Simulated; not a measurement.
**Si2H5F: single-point calculation**

System: Si2H5F.
Method: RKS PBE0-D4/def2-TZVPP.

The geometry comes from this level: PBE0-D4/def2-TZVP.

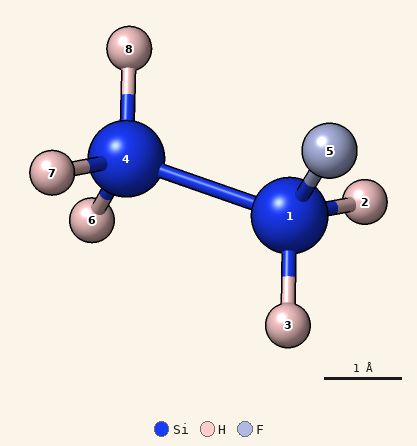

Figure 1. The structure (ball-and-stick view, seen at an oblique angle; atoms are numbered from 1 in the order of the input). Bond lengths as drawn: F–Si 1.61 Å, H–Si 1.49 Å and Si–Si 2.34 Å.

### Summary

| quantity | value |
| --- | --- |
| outcome | converged |
| total energy | −18547.3551 eV |
| mean-field energy | −18547.2402 eV |
| dispersion energy | −0.1149 eV |
| SCF solution under orbital rotations | stable |
| HOMO | −8.41 eV |
| LUMO | −0.65 eV |
| hardware | 8 threads of Intel Xeon @ 2.50GHz, 180 GiB of memory available, shared host |
| wall time | 4 s (CPU time 11 s) |
| peak memory | 0.62 GiB |

### Input
```yaml
crystal:
  periodic: [false, false, false]
  atoms:
    - {symbol: Si, position_ang: [-0.638070, -1.404755, 0.587097]}
    - {symbol: H, position_ang: [-1.446143, -2.583670, 0.178658]}
    - {symbol: H, position_ang: [-0.570447, -1.359535, 2.071365]}
    - {symbol: Si, position_ang: [-1.524751, 0.579484, -0.286201]}
    - {symbol: F, position_ang: [0.855687, -1.620134, 0.035295]}
    - {symbol: H, position_ang: [-2.906404, 0.745409, 0.242577]}
    - {symbol: H, position_ang: [-0.704374, 1.747655, 0.128993]}
    - {symbol: H, position_ang: [-1.578605, 0.521501, -1.770687]}
basis:
  gaussian: {orbitals: def2-TZVPP}
hamiltonian: {xc: pbe0, dispersion: d4}
output: {orbitals: {seedname: orbitals}}
```

Launched with:
```bash
dft run in.yaml --threads 8 --pin off --events-out ev --progress --plain --max-ram 19148MiB
```

### Log
```
Functional definition: PBE0
  name "PBE0"
  cite "Adamo & Barone, J. Chem. Phys. 110, 6158 (1999) doi:10.1063/1.478522"
  cite "Perdew, Burke & Ernzerhof, Phys. Rev. Lett. 77, 3865 (1996) doi:10.1103/PhysRevLett.77.3865"
  parent pbe
  parameter a = 0.25
  parameter kappa = 0.804
  parameter beta = 0.06672455060314922
  exchange = (1 - a)*pbe_x(kappa = kappa, mu = beta*pi^2/3) + a*exact_x
  correlation = pbe_c(beta = beta)
1033 factors; their error is unknown
mean field evaluation 1: about -18545.7881 eV, gradient 3.1e1 eV
mean field evaluation 2: about -18544.2289 eV, gradient 4.7e1 eV
mean field evaluation 4: about -18547.1963 eV, gradient 8.0e-1 eV
mean field evaluation 8: about -18547.2402 eV, gradient 1.6e-1 eV
mean field -18547.24020270 eV, -681.5985056781 hartree, gradient 1.8e-5 eV, S^2 0.000000; 0 other end points of the search recorded, 0 dependent functions left out
reference -18547.24023388 eV, -681.5985068243 hartree; 21, 21 occupied and 164, 164 virtual orbitals, 1033 factors
Total energy: -18547.35510285 eV, -681.6027281807 hartree
```

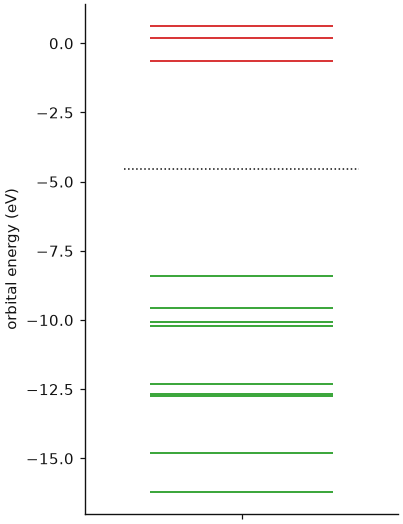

Figure 2. Orbital energies near the frontier; the dotted line parts filled from empty levels, and levels within 0.02 eV of each other stand side by side. Highest filled −8.41 eV, lowest empty −0.65 eV, 7.76 eV apart.
